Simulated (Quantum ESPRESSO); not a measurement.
# The band structure of Mg₂Ge

Mg₂Ge (space group Fm3̄m, No. 225), with a = 6.378 Å. The plot shows bands computed with PBE in Quantum ESPRESSO (a plane-wave cutoff of 1578 eV). Dots are the computed points. Zero is the top of the valence band.

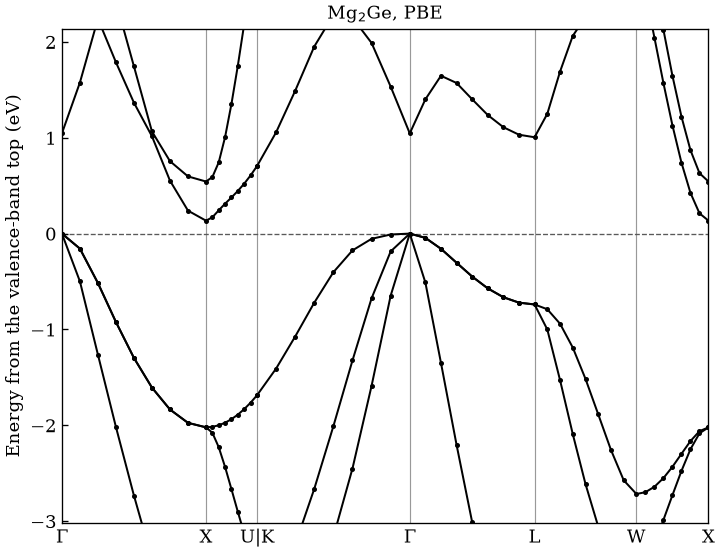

On the lines shown, the highest filled state is at Γ, the lowest empty one at X. That makes an indirect gap of 0.13 eV. Vertical transitions start at 1.05 eV, at Γ. PBE as a rule gives too small a gap, so the measured one is probably larger. The run leaves out spin–orbit coupling, which splits some of these bands by up to a few tenths of an eV.

```
point  highest filled (eV)  lowest empty (eV)  difference (eV)
    Γ                 0.00               1.05             1.05
    X                −2.02               0.13             2.16
    U                −1.69               0.70             2.39
    K                −1.69               0.70             2.39
    L                −0.74               1.01             1.74
    W                −2.72               2.78             5.50
```

Some of these levels lie outside the frame of the plot.

Measured cost of this study's runs, whether or not they are used above (Quantum ESPRESSO's pw.x, PBE, Mg2Ge, 3 atoms, cutoff 116 Ry), all on 4 MPI ranks of Arm Neoverse V2, shared host:

| run | k-mesh | wall time |
| --- | --- | --- |
| SCF | 6×6×6 | 13 s |
| bands at fixed density | – | 9.4 s |

Each time is that of one step. Some steps read the files of earlier runs, which need not all be listed here.

[This study's Quantum ESPRESSO runs used version 7.5.]
